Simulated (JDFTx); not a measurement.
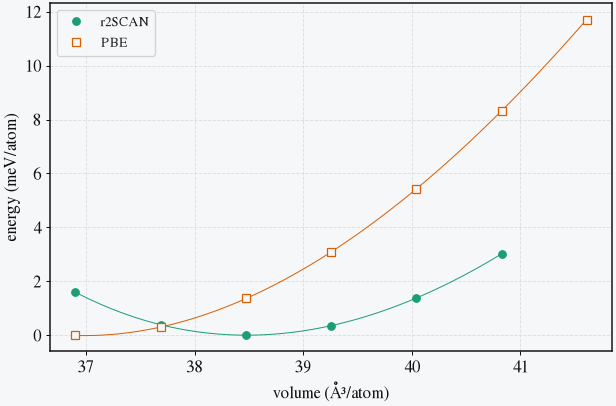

Computed with JDFTx 1.7.0 (patched build): plane-wave DFT, no spin polarisation; energies at scaled volumes of the given cell, shape and fractions fixed, counted from the fit's minimum, third-order Birch-Murnaghan fit. All runs: no spin polarisation.

| setting | value |
| --- | --- |
| k mesh | 9×9×9 |
| occupations | Fermi–Dirac |
| smearing width | 0.05 eV |

Figure. Energy against volume, with one curve for each functional, for Na (space group Im-3m).

Settings that differ: r2SCAN: density cutoff 4350 eV, wave cutoff 1090 eV, potentials SG15-PBE-1.2; PBE: density cutoff 4790 eV, wave cutoff 1200 eV, potentials PseudoDojo-SR-PBE-0.5-standard.

The fitted equilibrium volumes, smallest first, are PBE 36.983, r2SCAN 38.478 Å³/atom. The fitted bulk moduli, smallest first, are r2SCAN 7.4, PBE 7.8 GPa.

Keep in mind: the fit and the printed pressures don't fully agree, or the minimum lies near the end of the range (PBE); metagga forces on grid (r2SCAN).
